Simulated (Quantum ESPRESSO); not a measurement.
# S K edge of the forms of CdS

Can the S K edge tell the forms of CdS apart?

Each spectrum comes from a core-hole supercell calculation (Quantum ESPRESSO XSpectra, PBE, full core hole (charged cell), supercells with 5.8 to 7.2 Å between holes, Lorentzian half width 0.4 eV up to 4 eV, rising linearly to 1.75 eV at 25 eV (folded afterwards from narrower runs)). Logs are left out.

The database entry behind the starting cell differs from later determinations by our own check (about 0.35 % long), so it need not match the best structure at ambient conditions.

### 1. The absorbers

| crystal | absorber's surroundings | own zero (eV) | rising edge (eV) | first and strongest maxima up to 24 eV above its own zero, eV (height) |
| --- | --- | --- | --- | --- |
| CdS (Hawleyite, F-43m) | 4 Cd at 2.53 Å (tetrahedral, site symmetry -43m) | 2465.8 | 2467.5 | 3.4 eV (1.94), 6.1 eV (1.49), 7.4 eV (1.41) and 14.4 eV (1.21) |
| CdS (Greenockite, P6_3mc) | 1 Cd at 2.53 Å and 3 Cd at 2.54 Å (tetrahedral, site symmetry 3m) | 2465.9 | 2467.5 | 2.8 eV (1.78), 4.3 eV (1.88), 6.0 eV (1.53) and 13.8 eV (1.14) |

Volume per atom: 24.81 Å³ (F-43m) and 25.12 Å³ (P6_3mc).

The rising edge is the photon energy at which the scaled intensity first reaches 0.6 (total-energy differences plus the lowest empty eigenvalue of the charged cell, less 16.9 eV, the free-atom term for the hole's spin); it carries a common error. Such values are good to a few eV.

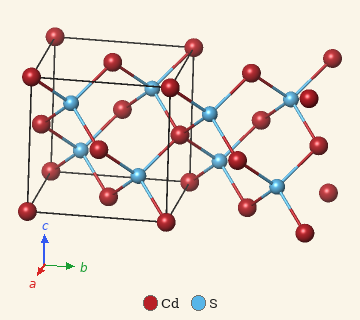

CdS (Hawleyite, F-43m) (cadmium red, sulfur blue). Bonds to atoms that aren't drawn are left out. 1×2×1 conventional cells are drawn. Some periodic images of atoms are drawn too.

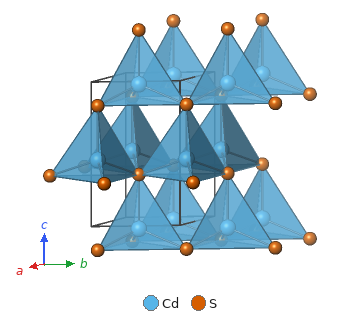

CdS (Greenockite, P6_3mc) (cadmium blue, sulfur orange). 2×2×1 cells are drawn. Some periodic images of atoms are drawn too.

### 2. The spectra

Energy from 2465.8 eV, the lowest zero; each curve has a mean of 1 over its first 20 eV:

```csv
E (eV),CdS F-43m,CdS P6_3mc
-2.0,0.07,0.07
-0.5,0.11,0.11
1.0,0.35,0.32
2.5,1.34,1.54
4.0,1.63,1.47
5.5,1.31,1.33
7.0,1.32,1.24
8.5,0.88,0.81
10.0,0.65,0.70
11.5,0.68,0.76
13.0,1.03,1.04
14.5,1.21,1.11
16.0,1.02,0.98
17.5,0.82,0.86
19.0,0.76,0.78
20.5,0.84,0.81
22.0,0.86,0.91
23.5,0.98,1.03
25.0,1.12,1.09
26.5,1.11,1.08
28.0,1.04,1.02
29.5,0.98,1.01
31.0,1.02,1.01
```

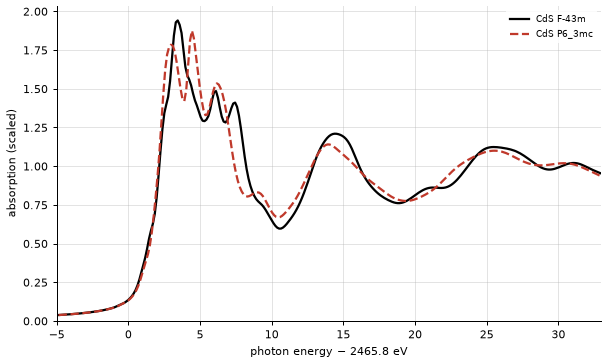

The S K edges.

### 3. Reading

After the best relative shift (up to 4 eV allowed) the shapes differ by 12 % r.m.s. (of the curve's own r.m.s. level). Between 0 and 20 eV on the axis shown, they part most near 7.6 eV, where CdS (Hawleyite, F-43m) is higher by 0.5. The rising edges coincide within 0.3 eV. The computed edges of the forms differ. How much of a difference is left by the finite cells wasn't tested for these crystals. A K edge sees empty p states on the absorber.

 Lifetime broadening is put in by hand, and intensities beyond about 20 eV depend on it. Some cells keep the holes under 6.5 Å apart, so shapes are probably not fully converged. The structures are entries of the Crystallography Open Database, used as given.

Wall times in the study that this comes from, which may hold more runs than are used here (PBE, CdS), on shared hosts:

| program | run | atoms | k-mesh | cutoff | core hole | hardware | wall time |
| --- | --- | --- | --- | --- | --- | --- | --- |
| Quantum ESPRESSO's pw.x | SCF | 4 | 7×7×4 | 44 Ry | – | 4 MPI ranks of Arm Neoverse V1 | 22 s |
| Quantum ESPRESSO's pw.x | SCF | 12 | 3×3×3 | 44 Ry | – | 4 MPI ranks of Arm Neoverse V1 | 71 s |
| Quantum ESPRESSO's ld1.x | pseudopotential | 12 | – | – | FCH | 1 thread of Arm Neoverse V1 | 0.69 s |
| Quantum ESPRESSO's pw.x | SCF | 12 | 3×3×3 | 44 Ry | FCH | 4 MPI ranks of Arm Neoverse V1 | 63 s |
| Quantum ESPRESSO's xspectra.x | absorption spectrum | 12 | 4×4×4 | 44 Ry | FCH | 4 MPI ranks of Arm Neoverse V1 | 2.6 min |
| Quantum ESPRESSO's pw.x | SCF | 2 | 8×8×8 | 44 Ry | – | 4 MPI ranks of Arm Neoverse V2 | 7 s |
| Quantum ESPRESSO's pw.x | SCF | 8 | 3×3×3 | 44 Ry | – | 4 MPI ranks of Arm Neoverse V2 | 24 s |
| Quantum ESPRESSO's ld1.x | pseudopotential | 8 | – | – | FCH | 1 thread of Arm Neoverse V2 | 0.68 s |
| Quantum ESPRESSO's pw.x | SCF | 8 | 3×3×3 | 44 Ry | FCH | 4 MPI ranks of Arm Neoverse V2 | 28 s |
| Quantum ESPRESSO's xspectra.x | absorption spectrum | 8 | 4×4×4 | 44 Ry | FCH | 4 MPI ranks of Arm Neoverse V2 | 29 s |
| Quantum ESPRESSO's pw.x | SCF | 8 | 3×3×3 | 44 Ry | XCH | 4 MPI ranks of Arm Neoverse V2 | 23 s |

Each time is that of one step. Some steps read the files of earlier runs, which need not all be listed here.

[Logs are printed without paths, hosts, clocks, repeated set-up lines and the standing remarks that a program may print on its own settings, such as how far it seeks lower states.]

[Hosts, paths, dates, database ids (printed as entryN), source tags and the programs' standing remarks are cut or masked in the printed files.]

[This study's Quantum ESPRESSO runs used version 7.5.]
